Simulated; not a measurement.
# How the lattice of Rb takes up heat

Rb in the cubic space group Im3̄m; a = 5.677 Å. The phonons behind the curve were computed with PBE from force constants that density-functional perturbation theory gave on 4 × 4 × 4 wavevectors.

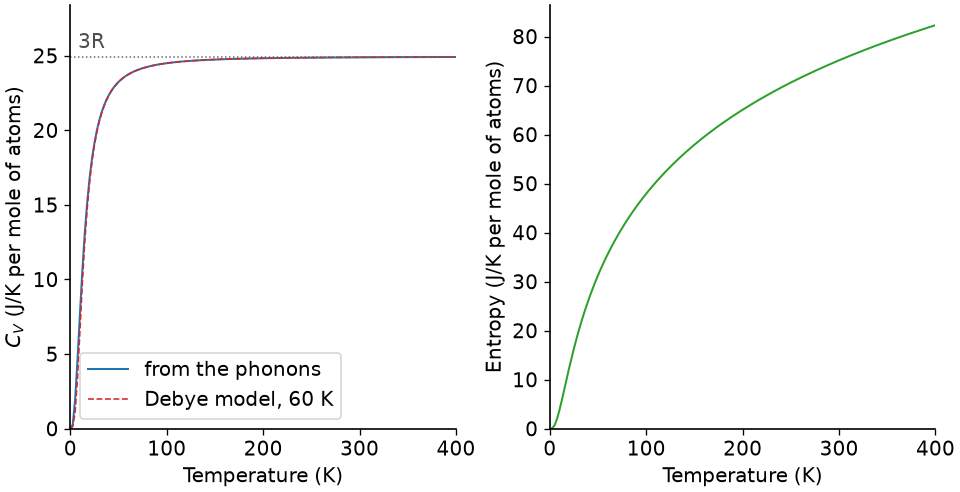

At 300 K the heat capacity is 24.9 J/K per mole of atoms, 100 % of the classical 3R = 24.9. Half of 3R is reached at 14 K and 90 % at 41 K. The highest phonon frequency is 47 cm⁻¹, which corresponds to 68 K: far below that temperature the stiffest modes are hardly excited. The dashed line is a Debye model with 60 K, taken from the second moment of the spectrum. It departs most near 8 K, where it is 1.3 J/K lower than the sum over the computed modes. The vibrational entropy at 300 K is 75.2 J/K per mole of atoms. All of this is harmonic, at constant volume.

Measured cost: 2.9 min on 4 threads of AMD EPYC 7R43 (Zen 3), shared host (DFPT phonons and electron-phonon coupling, PBE, Rb, 1 atom, k-mesh 8×8×8, cutoff 544.2 eV, q-mesh 4×4×4).
